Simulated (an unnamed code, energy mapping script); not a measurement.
## TiBr2: J from the energies of magnetic orders

How strongly do the moments of TiBr2 couple under r²SCANh? The plan is to run several orders and fit a Heisenberg model.

Method: r²SCANh; plane waves, collinear spin, no spin–orbit coupling, in the unnamed code.

The database entry behind the starting cell has ideal inner coordinates that were not refined, so it need not match the best structure at ambient conditions.

### Step 1. Set-up

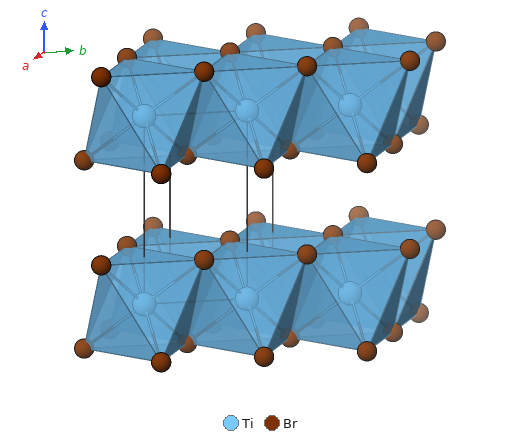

The starting structure, seen slightly off an axis (titanium blue, bromine brown). 1×2×1 cells are drawn. Some periodic images of atoms are drawn too.

Exact exchange localises the open shell without a U to choose, and it is dear.

### Step 2. Run 1 (parallel; cell A, 6 atoms)

The parallel order is the zero of energy for this cell and mesh.

Input file input.yaml:

```yaml
crystal:
  lattice:
    - [-3.629, 0.0, 0.0]
    - [0.0, 6.28561238, 0.0]
    - [1.8145, -3.14280619, -6.492]
  atoms:
    - { symbol: Ti, position: [0.0, 0.0, 0.0], spin: 1.0 }
    - { symbol: Ti, position: [0.5, 0.5, 0.0], spin: 1.0 }
    - { symbol: Br, position: [0.875, 0.208333334, 0.75] }
    - { symbol: Br, position: [0.375, 0.708333333, 0.75] }
    - { symbol: Br, position: [0.125, 0.791666666, 0.25] }
    - { symbol: Br, position: [0.625, 0.291666667, 0.25] }
magnetization:
  spin_polarized: true
kpoints:
  mp_grid: { grid: [5, 3, 5] }
hamiltonian:
  xc: r2scanh
scf:
  occupations: { method: fermi_dirac, width: 0.05 }
output:
  eigenvalues: true
```

The run is started by

```sh
$ dft run input.yaml --threads 4 --pin off --max-ram 8192MiB --backend cpu --events-out ev --progress --plain --runs-dir out
```

Numbers of over 12 decimals in the logs are rounded to 6 here.

Output:

```text
Engine: dft, aarch64-unknown-linux-gnu
Pseudopotentials: kind: paw
Pseudopotential: Ti, paw, valence charge 12, recommended cutoff 500 eV (meta_gga), Ti.paw
Pseudopotential: Br, paw, valence charge 7, recommended cutoff 500 eV (meta_gga), Br.paw
Functional definition: r2SCANh
  parameter a = 0.1
  parameter k0 = 0.174
  parameter k1 = 0.065
  parameter a1 = 4.9479
  exchange = (1 - a)*r2scan_x(k0 = k0, k1 = k1, a1 = a1) + a*exact_x
  correlation = r2scan_c
Crystal: 6 atoms, lattice volume = 148.086 Å³
Basis set: ecut = 500 eV, 3787 PW (Γ), exchange–correlation on 108×192×240 points (64 copies of the dense FFT grid, shifted against one another)
Bands: 33, of which v1, the nominal top of the filled ones, is band 26 counted from 1 (25 counted from 0)
Symmetry: 8 space group operations
Space group: P-3m1 (ITA 164), of the structure as read, at distance tolerance 5.3e-5 Å
Magnetic group: BNS 164.85 (UNI 1315), of the structure as read, at distance tolerance 5.3e-5 Å
k-points: 24 of 75
Non-local potential: Ti, projectors of the file, l = 0: 3, l = 1: 2, l = 2: 3, l = 3: 1
Non-local potential: Br, projectors of the file, l = 0: 2, l = 1: 2, l = 2: 2
PAW form: soft (Blöchl's): semilocal exchange-correlation on the pseudo side does not see the compensation charge
PAW frozen core: Ti, regenerated for the run's functional, and the local potential with it (the file was generated under x = pbe(κ = 0.804, μ = 0.219515), c = pbe(β = 0.066725))
PAW frozen core: Br, regenerated for the run's functional, and the local potential with it (the file was generated under x = pbe(κ = 0.804, μ = 0.219515), c = pbe(β = 0.066725))
PAW one-centre angular grid: Ti, 590 points (default); XC on 160 Gauss nodes
PAW one-centre angular grid: Br, 302 points (default); XC on 160 Gauss nodes
Initial density: superposition of atomic densities (chi_scale 0.1, normalization cell, long waves kept (reshape's long-wave potential 0.16 eV rms))
Starting moments: Σ|m| = 2 μB on 2 of 6 sites
Initial wavefunctions: pseudopotential atomic-orbital guess
Functional: x = r2scan, c = r2scan; τ floored in thin density (d = 2e-4 eV/Å³), warm-up for x = 0.9 r2scan + 0.1 exact, c = r2scan; τ floored in thin density (d = 2e-4 eV/Å³)
SCF iter   1: F=—  HF=-16197.341845 eV  |F-HF|=—  |Δ(HF+E_count)|=         —  Δρ=1.03e-1 (↑1.03e-1 ↓5.79e-2)  dr2=9.52e1  dr2_τ=4.71e-1  dr2_m=9.21e-1  M=3.343 μB ∫|m|=3.887 μB  β_m=1.00  ethr=1.00e-1  ⟨swp⟩=3.1  Hψ=4339  notcnv=0
preconditioner: auto → Kerker (q_TF=auto, 2.292 Å⁻¹)  [metal: Δε(μ)=0.005 eV  Ē_g=6.145 eV  σ=0.050 eV  W_gap=0.03  n_scr=38 (ndim 8)  ℏωp=18.3 eV  f_vac=0.012  D(μ)=10.76/eV (n_scr^D=126)]
spin=Collinear: Kerker preconditioning applied to the charge; magnetization (m = ρ↑ − ρ↓) channel mixes plain (no charge-response kernel on spin).
SCF iter   2: F=—  HF=-16188.294480 eV  |F-HF|=—  |Δ(HF+E_count)|=    9.05e0  Δρ=2.58e-2 (↑2.58e-2 ↓1.64e-2)  dr2=1.08e1  dr2_τ=1.59e-1  dr2_m=1.07e-1  M=3.950 μB ∫|m|=4.025 μB  β_m=1.00  ethr=1.00e-1  ⟨swp⟩=3.5  Hψ=3474  notcnv=0
SCF iter   3: F=—  HF=-16188.438200 eV  |F-HF|=—  |Δ(HF+E_count)|=   1.44e-1  Δρ=1.53e-2 (↑1.53e-2 ↓1.08e-2)  dr2=4.18e0  dr2_τ=1.20e-2  dr2_m=1.75e-2  M=4.000 μB ∫|m|=4.079 μB  β_m=1.00  ethr=2.08e-2  ⟨swp⟩=3.7  Hψ=3556  notcnv=0
SCF iter   4: F=—  HF=-16188.017949 eV  |F-HF|=—  |Δ(HF+E_count)|=   4.20e-1  Δρ=8.25e-3 (↑8.25e-3 ↓5.66e-3)  dr2=4.98e-1  dr2_τ=1.05e-2  dr2_m=7.37e-3  M=3.999 μB ∫|m|=4.077 μB  β_m=0.30  ethr=8.04e-3  ⟨swp⟩=4.2  Hψ=4271  notcnv=0
SCF iter   5: F=—  HF=-16188.052794 eV  |F-HF|=—  |Δ(HF+E_count)|=   3.48e-2  Δρ=5.11e-3 (↑5.11e-3 ↓4.28e-3)  dr2=1.63e-1  dr2_τ=1.20e-3  dr2_m=2.36e-3  M=4.000 μB ∫|m|=4.084 μB  β_m=1.00  ethr=9.59e-4  ⟨swp⟩=3.6  Hψ=3542  notcnv=0  defer=2
SCF iter   6: F=—  HF=-16188.095227 eV  |F-HF|=—  |Δ(HF+E_count)|=   4.24e-2  Δρ=5.14e-3 (↑5.14e-3 ↓3.29e-3)  dr2=1.04e-1  dr2_τ=2.93e-3  dr2_m=2.05e-3  M=4.000 μB ∫|m|=4.112 μB  β_m=1.00  ethr=3.14e-4  ⟨swp⟩=4.8  Hψ=4720  notcnv=0  defer=10
SCF iter   7: F=—  HF=-16188.104757 eV  |F-HF|=—  |Δ(HF+E_count)|=   9.53e-3  Δρ=1.62e-3 (↑1.62e-3 ↓1.27e-3)  dr2=1.95e-2  dr2_τ=3.69e-4  dr2_m=4.19e-4  M=4.000 μB ∫|m|=4.109 μB  β_m=0.30  ethr=1.99e-4  ⟨swp⟩=4.5  Hψ=4284  notcnv=0  defer=8
SCF iter   8: F=—  HF=-16188.108962 eV  |F-HF|=—  |Δ(HF+E_count)|=   4.20e-3  Δρ=1.66e-3 (↑1.66e-3 ↓6.15e-4)  dr2=8.42e-3  dr2_τ=1.70e-4  dr2_m=6.08e-4  M=4.000 μB ∫|m|=4.104 μB  β_m=0.30  ethr=3.75e-5  ⟨swp⟩=5.1  Hψ=4428  notcnv=0  defer=13
Mixer restart at iter 8: flushing history
spin-set hold released at iteration 8 (site moments contracting): the magnetisation degrees of freedom join the quasi-Newton model from the next iteration; the mixer history was flushed
SCF iter   9: F=—  HF=-16188.110997 eV  |F-HF|=—  |Δ(HF+E_count)|=   2.03e-3  Δρ=9.18e-4 (↑9.18e-4 ↓4.21e-4)  dr2=3.35e-3  dr2_τ=2.92e-5  dr2_m=1.97e-4  M=4.000 μB ∫|m|=4.106 μB  β_m=0.53  ethr=1.62e-5  ⟨swp⟩=3.4  Hψ=3454  notcnv=0  defer=3
[...]
SCF 1 converged in 20 iterations: F = -16188.114950 eV  dr2 = 7.31e-10
  greatest PAW one-centre occupation: 1.003 electrons in one spin orbital (limit 2), on the Ti atom at site 1 (counted from 0), in its partial waves of l = 1
Initial density: handed on by an earlier stage of this run
Starting moments: Σ|m| = 2 μB on 2 of 6 sites; this step starts from the density that it was given
Initial wavefunctions: those handed on with the density
Functional: x = 0.9 r2scan + 0.1 exact, c = r2scan; τ floored in thin density (d = 2e-4 eV/Å³)
Frozen-core exchange: fock
[...]
preconditioner: auto → Kerker (q_TF=auto, 2.292 Å⁻¹)  [metal: Δε(μ)=0.039 eV  Ē_g=7.495 eV  σ=0.050 eV  W_gap=0.19  n_scr=38 (ndim 8)  ℏωp=16.1 eV  f_vac=0.030  D(μ)=2.35/eV (n_scr^D=6)]
spin=Collinear: Kerker preconditioning applied to the charge; magnetization (m = ρ↑ − ρ↓) channel mixes plain (no charge-response kernel on spin).
[...]
SCF 2 stopped early in 13 iterations: F = -16186.657782 eV  dr2 = 1.91e-4
  greatest PAW one-centre occupation: 1.004 electrons in one spin orbital (limit 2), on the Ti atom at site 1 (counted from 0), in its partial waves of l = 1
hybrid outer 1: dexx = +5.806e-1 eV, tail = 9.47e-4 eV
Frozen-core exchange: fock
[...]
preconditioner: auto → none  [insulator: Δε(μ)=0.963 eV  Ē_g=10.597 eV  σ=0.050 eV  W_gap=1.00  n_scr=38 (ndim 8)  ℏωp=18.3 eV  f_vac=0.030  D(μ)=0.00/eV (n_scr^D=0)]
[...]
Mixer restart at iter 10: flushing history
SCF iter  11: F=—  HF=-16186.656959 eV  |F-HF|=—  |Δ(HF+E_count)|=   9.87e-6  Δρ=1.26e-4 (↑1.26e-4 ↓1.96e-6)  dr2=9.45e-6  dr2_τ=3.78e-7  dr2_m=5.42e-6  M=4.000 μB ∫|m|=4.098 μB  β_m=0.60  ethr=3.00e-10  ⟨swp⟩=5.9  Hψ=5142  notcnv=0  defer=8
SCF iter  12: F=—  HF=-16186.656971 eV  |F-HF|=—  |Δ(HF+E_count)|=   1.18e-5  Δρ=6.11e-5 (↑6.11e-5 ↓7.64e-6)  dr2=1.78e-6  dr2_τ=3.46e-8  dr2_m=1.50e-6  M=4.000 μB ∫|m|=4.098 μB  β_m=0.80  ethr=3.00e-10  ⟨swp⟩=5.4  Hψ=5124  notcnv=0  defer=2
SCF iter  13: F=—  HF=-16186.656977 eV  |F-HF|=—  |Δ(HF+E_count)|=   5.84e-6  Δρ=2.69e-5 (↑2.69e-5 ↓3.99e-6)  dr2=4.94e-7  dr2_τ=9.02e-9  dr2_m=2.93e-7  M=4.000 μB ∫|m|=4.098 μB  β_m=0.90  ethr=3.00e-10  ⟨swp⟩=5.5  Hψ=4936  notcnv=0  defer=3
SCF iter  14: F=—  HF=-16186.656979 eV  |F-HF|=—  |Δ(HF+E_count)|=   2.60e-6  Δρ=1.68e-5 (↑1.68e-5 ↓6.59e-6)  dr2=1.49e-6  dr2_τ=9.36e-9  dr2_m=7.98e-8  M=4.000 μB ∫|m|=4.098 μB  β_m=0.75  ethr=3.00e-10  ⟨swp⟩=5.6  Hψ=5355  notcnv=0  defer=3
SCF iter  15: F=—  HF=-16186.656979 eV  |F-HF|=—  |Δ(HF+E_count)|=   2.87e-7  Δρ=9.69e-6 (↑9.69e-6 ↓2.62e-6)  dr2=2.73e-7  dr2_τ=2.81e-9  dr2_m=2.87e-8  M=4.000 μB ∫|m|=4.098 μB  β_m=0.84  ethr=3.00e-10  ⟨swp⟩=5.2  Hψ=4978  notcnv=0  defer=3
SCF iter  16: F=-16186.656980 eV  HF=-16186.656980 eV  |F-HF|=2.29e-8  |Δ(HF+E_count)|=   6.72e-7  Δρ=8.65e-6 (↑8.65e-6 ↓1.26e-6)  dr2=1.02e-7  dr2_τ=1.48e-9  dr2_m=2.60e-8  M=4.000 μB ∫|m|=4.098 μB  ethr=3.00e-10  ⟨swp⟩=5.2  Hψ=4245  notcnv=0  defer=5
SCF 3 stopped early in 16 iterations: F = -16186.656980 eV  dr2 = 1.02e-7
hybrid outer 2: dexx = +2.257e-3 eV, tail = 4.05e-6 eV, Δε = 3.25e-2 eV (about 2.06e-3 eV left of the loop's levels)
Frozen-core exchange: fock
SCF iter   1: F=—  HF=-16186.656988 eV  |F-HF|=—  |Δ(HF+E_count)|=         —  Δρ=8.16e-6 (↑8.16e-6 ↓1.28e-6)  dr2=1.25e-7  dr2_τ=3.87e-9  dr2_m=2.54e-8  M=4.000 μB ∫|m|=4.098 μB  β_m=0.30  ethr=1.58e-8  ⟨swp⟩=6.6  Hψ=4023  notcnv=0
preconditioner: auto → none  [insulator: Δε(μ)=0.961 eV  Ē_g=10.596 eV  σ=0.050 eV  W_gap=1.00  n_scr=38 (ndim 8)  ℏωp=18.3 eV  f_vac=0.030  D(μ)=0.00/eV (n_scr^D=0)]
SCF iter   2: F=—  HF=-16186.656988 eV  |F-HF|=—  |Δ(HF+E_count)|=   2.27e-7  Δρ=7.04e-6 (↑7.04e-6 ↓9.32e-7)  dr2=8.95e-8  dr2_τ=1.39e-9  dr2_m=1.98e-8  M=4.000 μB ∫|m|=4.098 μB  β_m=0.65  ethr=4.89e-11  ⟨swp⟩=5.1  Hψ=3667  notcnv=0  defer=13
SCF iter   3: F=-16186.656988 eV  HF=-16186.656988 eV  |F-HF|=2.95e-8  |Δ(HF+E_count)|=   3.09e-7  Δρ=6.66e-6 (↑6.66e-6 ↓9.44e-7)  dr2=3.62e-8  dr2_τ=6.15e-10  dr2_m=1.73e-8  M=4.000 μB ∫|m|=4.098 μB  ethr=3.02e-11  ⟨swp⟩=5.7  Hψ=4709  notcnv=0  defer=7
SCF 4 converged in 3 iterations: F = -16186.656988 eV  dr2 = 3.62e-8
hybrid outer 3: dexx = +8.143e-7 eV, tail = 2.89e-7 eV, Δε = 5.64e-4 eV (about 4.07e-4 eV left of the loop's levels)
this state was not tested for a lower state beside it, because the functional holds exact exchange (a hybrid, or Hartree-Fock), whose exchange loop this test does not read (fock_operator); the stability check (scf.self_checks: high) cannot read this state: a pseudopotential is PAW: the check reads norm-conserving sets alone
hybrid SCF converged: 3 outer / 32 inner (+20 warm-up), last move |dexx| = 8.14e-7 eV, tail = 2.89e-7 eV
Magnetization: 4.0000 μB (28.0000 up, 24.0000 down)
Absolute magnetization: 4.0926 μB (∫|ρ↑−ρ↓|, with the PAW one-centre terms)
Spin contamination: 0.0115 ħ² per cell (⟨S²⟩ above its minimum at these occupations)
Per-site moments (μB) at R_I (Å): [(1.582663, 1.093242), (1.582663, 1.093242), (0.011214, 1.093242), (0.011214, 1.093242), (0.011214, 1.093242), (0.011214, 1.093242)]
Free energy (F): -16186.656988 eV
Frozen-core exchange: fock
Harris-Foulkes:  -16186.656988 eV  (|F-HF|=2.95e-8)
Internal energy: -16186.656985 eV  (E = F + TS)
E sigma→0 (E₀):  -16186.656987 eV
Entropy (-TS):   -0.000003 eV (-0.001 meV/atom)
Fermi energy:    7.932809 eV
--- Per-component energies (eV) ---
  E_band       = -549.688645
  E_kinetic    = 1087.959930
  E_local      = -3777.166182  (includes V_loc(G=0)·N_el)
  E_nonlocal   = 307.374567
  E_hartree    = 1484.219810
  E_xc         = -1081.841555
  E_vxc        = -656.624660  (∫ρ·V_xc dr)
  E_exx        = -62.916318  (= α·E_x^exact, valence–valence)
  E_paw        = -11246.469286  (= ΣΔE_a)
  E_vpaw       = -388.749396  (= ΣTr[D̂ρ^β])
  E_aug_tail   = 0.000197  (compensation charges beyond the density's cutoff)
  E_vtau       = 34.906910  (kinetic-family band-sum trace: ∫τ·v_τ [+ j·A + Jᵃ·Aᵃ] dr)
  E_ewald      = -2896.143273
  E_core_change = -1.674873  (= ΣΔE_core)
  E_smearing   = -0.000003  (= −TS)
  E_closure    = -0.000000  (closes the sum)
  Σ components = -16186.656988   (vs F -16186.656988, Δ=1.82e-12)
--- Band table (eV; the first three rows and the last of 48) ---
  k-point 0 ↑: bands = [... 22 lower, 4.1160, 4.1161, 5.9035, 6.2684, 6.2697, 7.3832, 8.3679, 9.4479, ... 3 higher]
  k-point 1 ↑: bands = [... 22 lower, 4.0834, 4.0836, 5.9256, 6.2662, 6.2676, 7.3922, 8.4846, 9.4351, ... 3 higher]
  k-point 2 ↑: bands = [... 22 lower, 4.0283, 4.0285, 5.9592, 6.2626, 6.2640, 7.4063, 8.6007, 9.4139, ... 3 higher]
  k-point 23 ↓: bands = [... 22 lower, 2.9260, 3.2362, 9.0410, 9.3125, 11.1185, 11.1206, 11.1979, 11.2076, ... 3 higher]
```

Elapsed: 4.7 min, on 4 threads of Arm Neoverse V1, shared host; peak memory 5.7 GiB; 18 min of CPU time.

The column dr2 measures how far the density is from self-consistency, as an energy; F and HF (Harris–Foulkes) agree once it is small.

Spin moment in the sphere by atom:

```tsv
atom	spin moment in the sphere (μB)
Ti1	1.58
Ti2	1.58
Br3	0.01
Br4	0.01
Br5	0.01
Br6	0.01
```

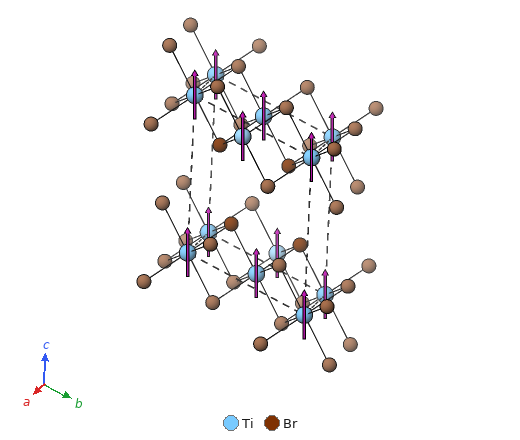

Spin moment in the sphere as arrows, the longest 1.58 μB. Up and down stand for the sign. Arrows give size and sign along the axis of quantisation, drawn up and down the page. Some periodic images of atoms are drawn too.

The run ends ferromagnetic.

(Continued in part 2 of 2.)

[Logs and program files are shortened in this print: banners, set-up blocks, solver, clock and traceback lines can be left out without a mark of their own.]

[Logs are printed without paths, hosts, clocks, repeated set-up lines and the standing remarks that a program may print on its own settings, such as how far it seeks lower states.]

[Hosts, paths, dates, database ids (printed as entryN), source tags and the programs' standing remarks are cut or masked in the printed files.]

[Where a cell is said to come from a database of computed structures, the database is the Materials Project.]
